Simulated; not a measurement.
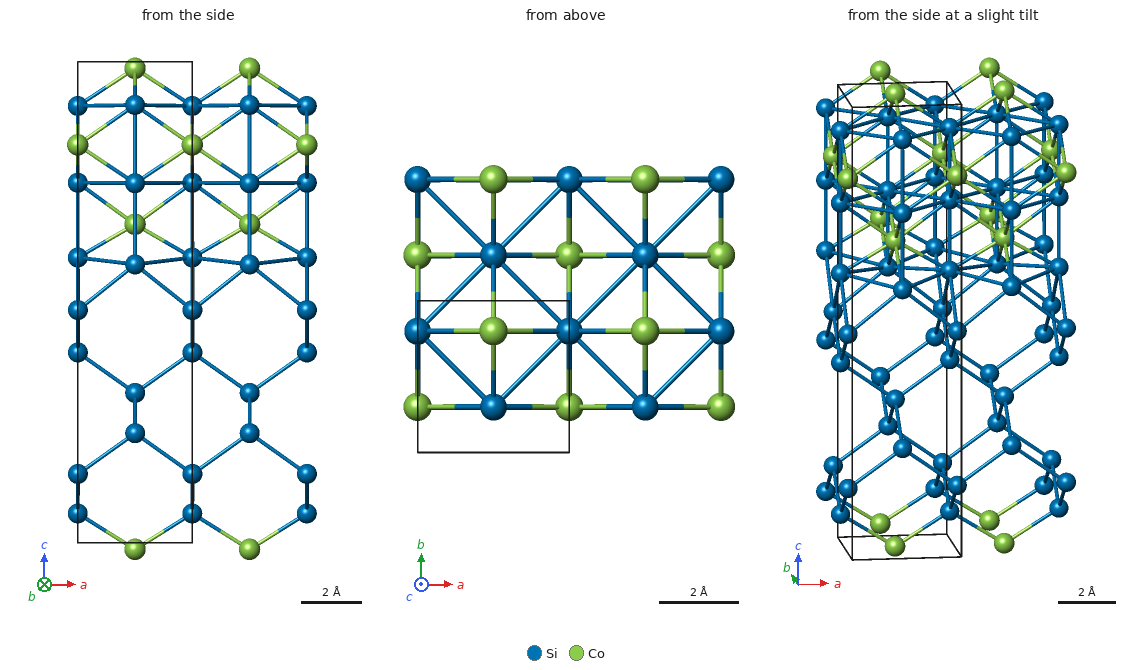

A ball-and-stick picture of a periodic stack of two materials, seen from the side, from above and from the side at a slight tilt; the box is the simulation cell in a reduced setting, and 2×2 cells are drawn in the plane (a layer on the cell's face shows at both ends).

**Describe the two parts of the stack.**

Si (1 0 0) (Fd-3m, 6 atoms) and CoSi2 (1 0 0) (Fm-3m, 9 atoms).

**Give the in-plane cell and the period of the stack.**

The in-plane vectors are 3.87 and 3.87 Å long, those of Si, to which CoSi2 is strained; the stack repeats after 16.2 Å.

The atoms and the stacking vector were relaxed with the program, DFT PBE, scalar-relativistic, plane waves, PAW, the in-plane cell held. The two parents, named as they started, are listed structures, not always the stable forms, and thin layers can change their stacking on relaxation.

Run time: the PBE cell relaxation behind this (15 atoms in its input) needed 13 min on 4 threads of Arm Neoverse V2, with a peak memory of 1.3 GiB. The host was shared with other jobs. The program was a development build.
